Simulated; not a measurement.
# MgS: a two-dimensional strain map

Aim: for MgS, strain the cell in the xy plane and along z independently.

Computed with an electronic-structure code (DFT PBE, scalar-relativistic, plane waves, PAW, unless a step's input says otherwise).

## (1) Starting point

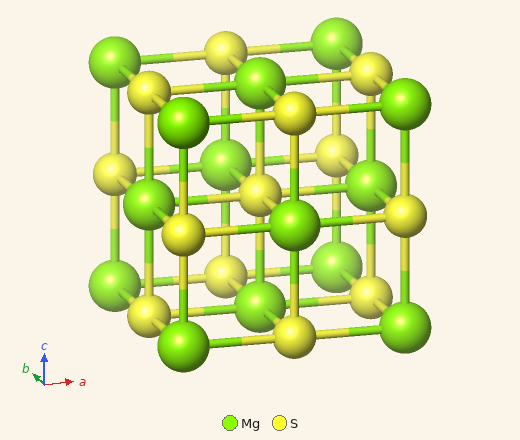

Start, viewed slightly off an axis; magnesium green, sulfur yellow. Atoms on the faces are drawn again on the opposite ones. The cell drawn here is the conventional one.

As a file:

```cif
data_structure
_symmetry_space_group_name_H-M 'P 1'
_symmetry_Int_Tables_number 1
_cell_length_a 3.6793
_cell_length_b 3.6793
_cell_length_c 3.6793
_cell_angle_alpha 60.000
_cell_angle_beta 60.000
_cell_angle_gamma 60.000
_cell_volume 35.22
loop_
_atom_site_label
_atom_site_type_symbol
_atom_site_fract_x
_atom_site_fract_y
_atom_site_fract_z
_atom_site_occupancy
Mg1 Mg 0.00000 0.00000 0.00000 1
S1 S 0.50000 0.50000 0.50000 1
```

The cell is taken as given, not relaxed at this level.

## (2) Next: a two-dimensional strain map

The cell is strained by p along both x and y and by q along z, with fractional coordinates fixed.

## (3) Point p = -0.030, q = -0.030

The input, input.yaml:

```yaml
crystal:
  lattice:
    - [0.0, 2.5236005, 2.5236005]
    - [2.5236005, 0.0, 2.5236005]
    - [2.5236005, 2.5236005, 0.0]
  atoms:
    - { symbol: Mg, position: [0.0, 0.0, 0.0] }
    - { symbol: S, position: [0.5, 0.5, 0.5] }
basis:
  ecutwfc: 420
kpoints:
  mp_grid: { grid: [8, 8, 8] }
hamiltonian:
  xc: pbe
scf:
  occupations: { method: gaussian, width: 0.05 }
output:
  forces: true
  stress: true
  eigenvalues: true
```

Run with:

```bash
dft run input.yaml --threads 1 --pin off --max-ram 2560MiB --backend cpu --events-out ev --progress --plain --runs-dir out
```

Output (excerpt; [...] marks lines left out):

```text
Warning: RAYON_NUM_THREADS=1 ignored (pool sized by the plan → 1); use --threads N
[...]
Pseudopotentials: kind: paw
Pseudopotential: Mg, paw, valence charge 10, recommended cutoff 420 eV (normal), Mg.paw
Pseudopotential: S, paw, valence charge 6, recommended cutoff 420 eV (normal), S.paw
Functional definition: PBE
[...]
Crystal: 2 atoms, lattice volume = 32.143 Å³
Basis set: ecut = 420 eV, 609 PW (Γ), exchange–correlation on 48×48×48 points (8 copies of the dense FFT grid, shifted against one another)
Bands: 12, of which v1, the nominal top of the filled ones, is band 8 counted from 1 (7 counted from 0)
Symmetry: 48 space group operations
Space group: Fm-3m (ITA 225), of the structure as read, at distance tolerance 3.2e-5 Å
[...]
SCF converged after 6 iterations
Free energy (F): -2828.647707 eV
[...]
E sigma→0 (E₀):  -2828.647707 eV
Fermi energy:    8.988963 eV
[...]
--- Forces (eV/Å), atoms counted from 1 ---
  atom   1  Mg    -0.00000000     0.00000000    -0.00000000
  atom   2  S      0.00000000     0.00000000    -0.00000000
[...]
--- Stress (GPa, compression-positive) ---
        9.799082       0.000000      -0.000000
       -0.000000       9.799082      -0.000000
        0.000000       0.000000       9.799082
  P = ⅓ Tr σ = 9.7991 GPa (97.991 kbar)
--- Band table (eV; the first three rows and the last of 29) ---
  k-point 0: bands = ["-67.0421", "-33.7937", "-33.7937", "-33.7937", "-5.7200", "7.5003", "7.5003", "7.5003", "11.9848", "15.3387", "15.3387", "15.3387"]
[...]
```

Wall time 0.7 s (1 thread of Arm Neoverse V2, shared host); peak memory 0.26 GiB.

## (4) Point p = -0.030, q = 0.000

input.yaml, as its differences from that of step 3:

```diff
@@ -2,4 +2,4 @@
   lattice:
-    - [0.0, 2.5236005, 2.5236005]
-    - [2.5236005, 0.0, 2.5236005]
+    - [0.0, 2.5236005, 2.60165]
+    - [2.5236005, 0.0, 2.60165]
     - [2.5236005, 2.5236005, 0.0]
```

Run with:

```bash
dft run input.yaml --threads 1 --pin off --max-ram 2560MiB --backend cpu --events-out ev --progress --plain --runs-dir out
```

Output (excerpt; [...] marks lines left out):

```text
Warning: RAYON_NUM_THREADS=1 ignored (pool sized by the plan → 1); use --threads N
[...]
Pseudopotentials: kind: paw
Pseudopotential: Mg, paw, valence charge 10, recommended cutoff 420 eV (normal), Mg.paw
Pseudopotential: S, paw, valence charge 6, recommended cutoff 420 eV (normal), S.paw
Functional definition: PBE
[...]
Crystal: 2 atoms, lattice volume = 33.138 Å³
[...]
  atom   1  Mg     0.00000000     0.00000000     0.00000000
  atom   2  S     -0.00000000    -0.00000000    -0.00000000
[...]
--- Stress (GPa, compression-positive) ---
        8.175030       0.000000      -0.000000
        0.000000       8.175030      -0.000000
        0.000000      -0.000000       3.909308
  P = ⅓ Tr σ = 6.7531 GPa (67.531 kbar)
--- Band table (eV; the first three rows and the last of 59) ---
  k-point 0: bands = ["-67.4770", "-34.2340", "-34.2260", "-34.2260", "-5.9131", "7.0736", "7.0736", "7.1963", "11.3344", "14.7730", "15.1009", "15.1009"]
[...]
```

It took 1.2 s on 1 thread of Arm Neoverse V2, shared host; peak memory 0.28 GiB.

## (5) Point p = -0.030, q = 0.030

input.yaml, as its differences from that of step 4:

```diff
@@ -2,4 +2,4 @@
   lattice:
-    - [0.0, 2.5236005, 2.60165]
-    - [2.5236005, 0.0, 2.60165]
+    - [0.0, 2.5236005, 2.6796995]
+    - [2.5236005, 0.0, 2.6796995]
     - [2.5236005, 2.5236005, 0.0]
```

Run with:

```bash
dft run input.yaml --threads 1 --pin off --max-ram 2560MiB --backend cpu --events-out ev --progress --plain --runs-dir out
```

Output (excerpt; [...] marks lines left out):

```text
[...]
SCF converged after 6 iterations
Free energy (F): -2828.699766 eV
[...]
E sigma→0 (E₀):  -2828.699766 eV
Fermi energy:    8.211823 eV
[...]
--- Forces (eV/Å), atoms counted from 1 ---
  atom   1  Mg    -0.00000000     0.00000000     0.00000000
  atom   2  S      0.00000000     0.00000000     0.00000000
[...]
--- Stress (GPa, compression-positive) ---
        6.736756       0.000000       0.000000
        0.000000       6.736756      -0.000000
        0.000000       0.000000      -0.261514
  P = ⅓ Tr σ = 4.4040 GPa (44.040 kbar)
--- Band table (eV; the first three rows and the last of 59) ---
  k-point 0: bands = ["-67.8881", "-34.6512", "-34.6342", "-34.6342", "-6.1018", "6.6718", "6.6718", "6.8957", "10.7218", "14.2482", "14.8828", "14.8828"]
[...]
```

Run time: 1.1 s. Hardware: 1 thread of Arm Neoverse V2, shared host; peak memory 0.27 GiB.

## (6) Point p = 0.000, q = -0.030

input.yaml, as its differences from that of step 5:

```diff
@@ -2,5 +2,5 @@
   lattice:
-    - [0.0, 2.5236005, 2.6796995]
-    - [2.5236005, 0.0, 2.6796995]
-    - [2.5236005, 2.5236005, 0.0]
+    - [0.0, 2.60165, 2.5236005]
+    - [2.60165, 0.0, 2.5236005]
+    - [2.60165, 2.60165, 0.0]
   atoms:
```

Run with:

```bash
dft run input.yaml --threads 1 --pin off --max-ram 2560MiB --backend cpu --events-out ev --progress --plain --runs-dir out
```

Output (excerpt; [...] marks lines left out):

```text
[...]
SCF converged after 6 iterations
Free energy (F): -2828.722503 eV
[...]
E sigma→0 (E₀):  -2828.722503 eV
Fermi energy:    8.146566 eV
[...]
--- Forces (eV/Å), atoms counted from 1 ---
  atom   1  Mg    -0.00000000    -0.00000000    -0.00000000
  atom   2  S      0.00000000     0.00000000     0.00000000
[...]
--- Stress (GPa, compression-positive) ---
        2.552514       0.000000       0.000000
        0.000000       2.552514      -0.000000
        0.000000       0.000000       6.521992
  P = ⅓ Tr σ = 3.8757 GPa (38.757 kbar)
--- Band table (eV; the first three rows and the last of 59) ---
  k-point 0: bands = ["-67.9060", "-34.6604", "-34.6604", "-34.6522", "-6.0986", "6.6512", "6.7908", "6.7908", "10.7113", "14.5409", "14.5409", "14.8600"]
[...]
```

Wall time 1.2 s (1 thread of Arm Neoverse V2, shared host); peak memory 0.28 GiB.

## (7) At p = 0.000, q = 0.030

input.yaml, as its differences from that of step 6:

```diff
@@ -2,4 +2,4 @@
   lattice:
-    - [0.0, 2.60165, 2.5236005]
-    - [2.60165, 0.0, 2.5236005]
+    - [0.0, 2.60165, 2.6796995]
+    - [2.60165, 0.0, 2.6796995]
     - [2.60165, 2.60165, 0.0]
```

Run with:

```bash
dft run input.yaml --threads 1 --pin off --max-ram 2560MiB --backend cpu --events-out ev --progress --plain --runs-dir out
```

Output (excerpt; [...] marks lines left out):

```text
Warning: RAYON_NUM_THREADS=1 ignored (pool sized by the plan → 1); use --threads N
[...]
Pseudopotentials: kind: paw
Pseudopotential: Mg, paw, valence charge 10, recommended cutoff 420 eV (normal), Mg.paw
Pseudopotential: S, paw, valence charge 6, recommended cutoff 420 eV (normal), S.paw
Functional definition: PBE
[...]
Crystal: 2 atoms, lattice volume = 36.276 Å³
[...]
  atom   1  Mg    -0.00000000     0.00000000     0.00000000
  atom   2  S      0.00000000     0.00000000     0.00000000
[...]
--- Stress (GPa, compression-positive) ---
       -0.059122       0.000000       0.000000
        0.000000      -0.059122       0.000000
        0.000000       0.000000      -2.584746
  P = ⅓ Tr σ = -0.9010 GPa (-9.010 kbar)
--- Band table (eV; the first three rows and the last of 59) ---
  k-point 0: bands = ["-68.7304", "-35.4882", "-35.4790", "-35.4790", "-6.4516", "6.0094", "6.0094", "6.1308", "9.5459", "13.7910", "14.0902", "14.0902"]
[...]
```

Wall time 1.3 s (1 thread of Arm Neoverse V2, shared host); peak memory 0.28 GiB.

## (8) Point p = 0.030, q = -0.030

input.yaml, as its differences from that of step 7:

```diff
@@ -2,5 +2,5 @@
   lattice:
-    - [0.0, 2.60165, 2.6796995]
-    - [2.60165, 0.0, 2.6796995]
-    - [2.60165, 2.60165, 0.0]
+    - [0.0, 2.6796995, 2.5236005]
+    - [2.6796995, 0.0, 2.5236005]
+    - [2.6796995, 2.6796995, 0.0]
   atoms:
```

Run with:

```bash
dft run input.yaml --threads 1 --pin off --max-ram 2560MiB --backend cpu --events-out ev --progress --plain --runs-dir out
```

Output (excerpt; [...] marks lines left out):

```text
[...]
SCF converged after 6 iterations
Free energy (F): -2828.721171 eV
[...]
E sigma→0 (E₀):  -2828.721171 eV
Fermi energy:    7.394551 eV
[...]
--- Forces (eV/Å), atoms counted from 1 ---
  atom   1  Mg    -0.00000000     0.00000000     0.00000000
  atom   2  S      0.00000000    -0.00000000    -0.00000000
[...]
--- Stress (GPa, compression-positive) ---
       -2.410730       0.000000       0.000000
        0.000000      -2.410730       0.000000
        0.000000       0.000000       3.583122
  P = ⅓ Tr σ = -0.4128 GPa (-4.128 kbar)
--- Band table (eV; the first three rows and the last of 59) ---
  k-point 0: bands = ["-68.7121", "-35.4697", "-35.4697", "-35.4520", "-6.4552", "5.8606", "6.1478", "6.1478", "9.5609", "13.8138", "13.8138", "14.4167"]
[...]
```

Wall time 1.4 s (1 thread of Arm Neoverse V2, shared host); peak memory 0.28 GiB.

## (9) p = 0.030, q = 0.000

input.yaml, as its differences from that of step 8:

```diff
@@ -2,4 +2,4 @@
   lattice:
-    - [0.0, 2.6796995, 2.5236005]
-    - [2.6796995, 0.0, 2.5236005]
+    - [0.0, 2.6796995, 2.60165]
+    - [2.6796995, 0.0, 2.60165]
     - [2.6796995, 2.6796995, 0.0]
```

Run with:

```bash
dft run input.yaml --threads 1 --pin off --max-ram 2560MiB --backend cpu --events-out ev --progress --plain --runs-dir out
```

Output (excerpt; [...] marks lines left out):

```text
[...]
SCF converged after 6 iterations
Free energy (F): -2828.728128 eV
[...]
E sigma→0 (E₀):  -2828.728128 eV
Fermi energy:    7.039294 eV
[...]
--- Forces (eV/Å), atoms counted from 1 ---
  atom   1  Mg    -0.00000000     0.00000000     0.00000000
  atom   2  S      0.00000000     0.00000000     0.00000000
[...]
--- Stress (GPa, compression-positive) ---
       -3.617857       0.000000       0.000000
        0.000000      -3.617857      -0.000000
        0.000000      -0.000000      -1.302928
  P = ⅓ Tr σ = -2.8462 GPa (-28.462 kbar)
--- Band table (eV; the first three rows and the last of 59) ---
  k-point 0: bands = ["-69.1260", "-35.8808", "-35.8808", "-35.8713", "-6.6199", "5.6335", "5.7697", "5.7697", "9.0013", "13.5806", "13.5806", "13.8724"]
[...]
```

It took 1.3 s on 1 thread of Arm Neoverse V2, shared host; peak memory 0.28 GiB.

## (10) p = 0.030, q = 0.030

input.yaml, as its differences from that of step 9:

```diff
@@ -2,4 +2,4 @@
   lattice:
-    - [0.0, 2.6796995, 2.60165]
-    - [2.6796995, 0.0, 2.60165]
+    - [0.0, 2.6796995, 2.6796995]
+    - [2.6796995, 0.0, 2.6796995]
     - [2.6796995, 2.6796995, 0.0]
```

Run with:

```bash
dft run input.yaml --threads 1 --pin off --max-ram 2560MiB --backend cpu --events-out ev --progress --plain --runs-dir out
```

Output (excerpt; [...] marks lines left out):

```text
[...]
SCF converged after 6 iterations
Free energy (F): -2828.706459 eV
[...]
E sigma→0 (E₀):  -2828.706459 eV
Fermi energy:    6.709583 eV
[...]
--- Forces (eV/Å), atoms counted from 1 ---
  atom   1  Mg    -0.00000000     0.00000000    -0.00000000
  atom   2  S      0.00000000    -0.00000000    -0.00000000
[...]
--- Stress (GPa, compression-positive) ---
       -4.674714       0.000000       0.000000
        0.000000      -4.674714       0.000000
        0.000000      -0.000000      -4.674714
  P = ⅓ Tr σ = -4.6747 GPa (-46.747 kbar)
--- Band table (eV; the first three rows and the last of 29) ---
  k-point 0: bands = ["-69.5169", "-36.2685", "-36.2685", "-36.2685", "-6.7819", "5.4116", "5.4116", "5.4116", "8.4747", "13.3675", "13.3675", "13.3675"]
[...]
```

It took 0.88 s on 1 thread of Arm Neoverse V2, shared host; peak memory 0.26 GiB.

## (11) Point p = -0.030, q = -0.015

input.yaml, as its differences from that of step 10:

```diff
@@ -2,5 +2,5 @@
   lattice:
-    - [0.0, 2.6796995, 2.6796995]
-    - [2.6796995, 0.0, 2.6796995]
-    - [2.6796995, 2.6796995, 0.0]
+    - [0.0, 2.5236005, 2.56262525]
+    - [2.5236005, 0.0, 2.56262525]
+    - [2.5236005, 2.5236005, 0.0]
   atoms:
```

Run with:

```bash
dft run input.yaml --threads 1 --pin off --max-ram 2560MiB --backend cpu --events-out ev --progress --plain --runs-dir out
```

Output (excerpt; [...] marks lines left out):

```text
Warning: RAYON_NUM_THREADS=1 ignored (pool sized by the plan → 1); use --threads N
[...]
Pseudopotentials: kind: paw
Pseudopotential: Mg, paw, valence charge 10, recommended cutoff 420 eV (normal), Mg.paw
Pseudopotential: S, paw, valence charge 6, recommended cutoff 420 eV (normal), S.paw
Functional definition: PBE
[...]
Crystal: 2 atoms, lattice volume = 32.640 Å³
[...]
  atom   1  Mg     0.00000000     0.00000000    -0.00000000
  atom   2  S     -0.00000000    -0.00000000    -0.00000000
[...]
--- Stress (GPa, compression-positive) ---
        8.962562       0.000000       0.000000
        0.000000       8.962562      -0.000000
        0.000000      -0.000000       6.607181
  P = ⅓ Tr σ = 8.1774 GPa (81.774 kbar)
--- Band table (eV; the first three rows and the last of 59) ---
  k-point 0: bands = ["-67.2627", "-34.0168", "-34.0130", "-34.0130", "-5.8170", "7.2838", "7.2838", "7.3477", "11.6551", "15.0505", "15.2172", "15.2172"]
[...]
```

Run time: 1.1 s. Hardware: 1 thread of Arm Neoverse V2, shared host; peak memory 0.27 GiB.

## (12) p = -0.030, q = 0.015

input.yaml, as its differences from that of step 11:

```diff
@@ -2,4 +2,4 @@
   lattice:
-    - [0.0, 2.5236005, 2.56262525]
-    - [2.5236005, 0.0, 2.56262525]
+    - [0.0, 2.5236005, 2.64067475]
+    - [2.5236005, 0.0, 2.64067475]
     - [2.5236005, 2.5236005, 0.0]
```

Run with:

```bash
dft run input.yaml --threads 1 --pin off --max-ram 2560MiB --backend cpu --events-out ev --progress --plain --runs-dir out
```

Output (excerpt; [...] marks lines left out):

```text
[...]
SCF converged after 7 iterations
Free energy (F): -2828.697717 eV
[...]
E sigma→0 (E₀):  -2828.697717 eV
Fermi energy:    8.397637 eV
[...]
--- Forces (eV/Å), atoms counted from 1 ---
  atom   1  Mg     0.00000000     0.00000000     0.00000000
  atom   2  S     -0.00000000    -0.00000000    -0.00000000
[...]
--- Stress (GPa, compression-positive) ---
        7.433961       0.000000      -0.000000
        0.000000       7.433961      -0.000000
       -0.000000      -0.000000       1.639049
  P = ⅓ Tr σ = 5.5023 GPa (55.023 kbar)
--- Band table (eV; the first three rows and the last of 59) ---
  k-point 0: bands = ["-67.6855", "-34.4455", "-34.4330", "-34.4330", "-6.0078", "6.8698", "6.8698", "7.0460", "11.0233", "14.5058", "14.9895", "14.9895"]
[...]
```

It took 1.2 s on 1 thread of Arm Neoverse V2, shared host; peak memory 0.28 GiB.

## (13) p = -0.015, q = -0.030

input.yaml, as its differences from that of step 12:

```diff
@@ -2,5 +2,5 @@
   lattice:
-    - [0.0, 2.5236005, 2.64067475]
-    - [2.5236005, 0.0, 2.64067475]
-    - [2.5236005, 2.5236005, 0.0]
+    - [0.0, 2.56262525, 2.5236005]
+    - [2.56262525, 0.0, 2.5236005]
+    - [2.56262525, 2.56262525, 0.0]
   atoms:
```

Run with:

```bash
dft run input.yaml --threads 1 --pin off --max-ram 2560MiB --backend cpu --events-out ev --progress --plain --runs-dir out
```

Output (excerpt; [...] marks lines left out):

```text
[...]
SCF converged after 6 iterations
Free energy (F): -2828.696204 eV
[...]
E sigma→0 (E₀):  -2828.696204 eV
Fermi energy:    8.555694 eV
[...]
--- Forces (eV/Å), atoms counted from 1 ---
  atom   1  Mg    -0.00000000     0.00000000    -0.00000000
  atom   2  S      0.00000000     0.00000000    -0.00000000
[...]
--- Stress (GPa, compression-positive) ---
        5.843028       0.000000       0.000000
        0.000000       5.843028       0.000000
        0.000000       0.000000       8.117954
  P = ⅓ Tr σ = 6.6013 GPa (66.013 kbar)
--- Band table (eV; the first three rows and the last of 59) ---
  k-point 0: bands = ["-67.4816", "-34.2345", "-34.2345", "-34.2307", "-5.9124", "7.0682", "7.1365", "7.1365", "11.3323", "14.9304", "14.9304", "15.0948"]
[...]
```

It took 1.3 s on 1 thread of Arm Neoverse V2, shared host; peak memory 0.27 GiB.

## (14) At p = -0.015, q = 0.000

input.yaml, as its differences from that of step 13:

```diff
@@ -2,4 +2,4 @@
   lattice:
-    - [0.0, 2.56262525, 2.5236005]
-    - [2.56262525, 0.0, 2.5236005]
+    - [0.0, 2.56262525, 2.60165]
+    - [2.56262525, 0.0, 2.60165]
     - [2.56262525, 2.56262525, 0.0]
```

Run with:

```bash
dft run input.yaml --threads 1 --pin off --max-ram 2560MiB --backend cpu --events-out ev --progress --plain --runs-dir out
```

Output (excerpt; [...] marks lines left out):

```text
[...]
SCF converged after 6 iterations
Free energy (F): -2828.729155 eV
[...]
E sigma→0 (E₀):  -2828.729155 eV
Fermi energy:    8.178479 eV
[...]
--- Forces (eV/Å), atoms counted from 1 ---
  atom   1  Mg    -0.00000000     0.00000000     0.00000000
  atom   2  S      0.00000000     0.00000000     0.00000000
[...]
--- Stress (GPa, compression-positive) ---
        4.344132       0.000000       0.000000
        0.000000       4.344132      -0.000000
        0.000000       0.000000       2.501260
  P = ⅓ Tr σ = 3.7298 GPa (37.298 kbar)
--- Band table (eV; the first three rows and the last of 59) ---
  k-point 0: bands = ["-67.9106", "-34.6651", "-34.6608", "-34.6608", "-6.0979", "6.7223", "6.7223", "6.7859", "10.7084", "14.5349", "14.6940", "14.6940"]
[...]
```

It took 1.2 s on 1 thread of Arm Neoverse V2, shared host; peak memory 0.28 GiB.

## (15) p = -0.015, q = 0.030

input.yaml, as its differences from that of step 14:

```diff
@@ -2,4 +2,4 @@
   lattice:
-    - [0.0, 2.56262525, 2.60165]
-    - [2.56262525, 0.0, 2.60165]
+    - [0.0, 2.56262525, 2.6796995]
+    - [2.56262525, 0.0, 2.6796995]
     - [2.56262525, 2.56262525, 0.0]
```

Run with:

```bash
dft run input.yaml --threads 1 --pin off --max-ram 2560MiB --backend cpu --events-out ev --progress --plain --runs-dir out
```

Output (excerpt; [...] marks lines left out):

```text
Warning: RAYON_NUM_THREADS=1 ignored (pool sized by the plan → 1); use --threads N
[...]
Pseudopotentials: kind: paw
Pseudopotential: Mg, paw, valence charge 10, recommended cutoff 420 eV (normal), Mg.paw
Pseudopotential: S, paw, valence charge 6, recommended cutoff 420 eV (normal), S.paw
Functional definition: PBE
[...]
Crystal: 2 atoms, lattice volume = 35.195 Å³
[...]
  atom   1  Mg    -0.00000000    -0.00000000    -0.00000000
  atom   2  S      0.00000000     0.00000000     0.00000000
[...]
--- Stress (GPa, compression-positive) ---
        3.021072       0.000000       0.000000
        0.000000       3.021072       0.000000
        0.000000      -0.000000      -1.452258
  P = ⅓ Tr σ = 1.5300 GPa (15.300 kbar)
--- Band table (eV; the first three rows and the last of 59) ---
  k-point 0: bands = ["-68.3165", "-35.0771", "-35.0637", "-35.0637", "-6.2793", "6.3319", "6.3319", "6.5076", "10.1209", "14.0153", "14.4771", "14.4771"]
[...]
```

Run time: 1.3 s. Hardware: 1 thread of Arm Neoverse V2, shared host; peak memory 0.28 GiB.

## (16) At p = 0.000, q = -0.015

input.yaml, as its differences from that of step 15:

```diff
@@ -2,5 +2,5 @@
   lattice:
-    - [0.0, 2.56262525, 2.6796995]
-    - [2.56262525, 0.0, 2.6796995]
-    - [2.56262525, 2.56262525, 0.0]
+    - [0.0, 2.60165, 2.56262525]
+    - [2.60165, 0.0, 2.56262525]
+    - [2.60165, 2.60165, 0.0]
   atoms:
```

Run with:

```bash
dft run input.yaml --threads 1 --pin off --max-ram 2560MiB --backend cpu --events-out ev --progress --plain --runs-dir out
```

Output (excerpt; [...] marks lines left out):

```text
[...]
SCF converged after 6 iterations
Free energy (F): -2828.739072 eV
[...]
E sigma→0 (E₀):  -2828.739072 eV
Fermi energy:    7.961829 eV
[...]
--- Forces (eV/Å), atoms counted from 1 ---
  atom   1  Mg     0.00000000     0.00000000     0.00000000
  atom   2  S     -0.00000000    -0.00000000     0.00000000
[...]
--- Stress (GPa, compression-positive) ---
        1.836004       0.000000      -0.000000
        0.000000       1.836004      -0.000000
       -0.000000      -0.000000       3.610907
  P = ⅓ Tr σ = 2.4276 GPa (24.276 kbar)
--- Band table (eV; the first three rows and the last of 59) ---
  k-point 0: bands = ["-68.1209", "-34.8739", "-34.8739", "-34.8697", "-6.1883", "6.5192", "6.5869", "6.5869", "10.4069", "14.4207", "14.4207", "14.5775"]
[...]
```

Wall time 1.3 s (1 thread of Arm Neoverse V2, shared host); peak memory 0.28 GiB.

(Continued in part 2 of 2.)
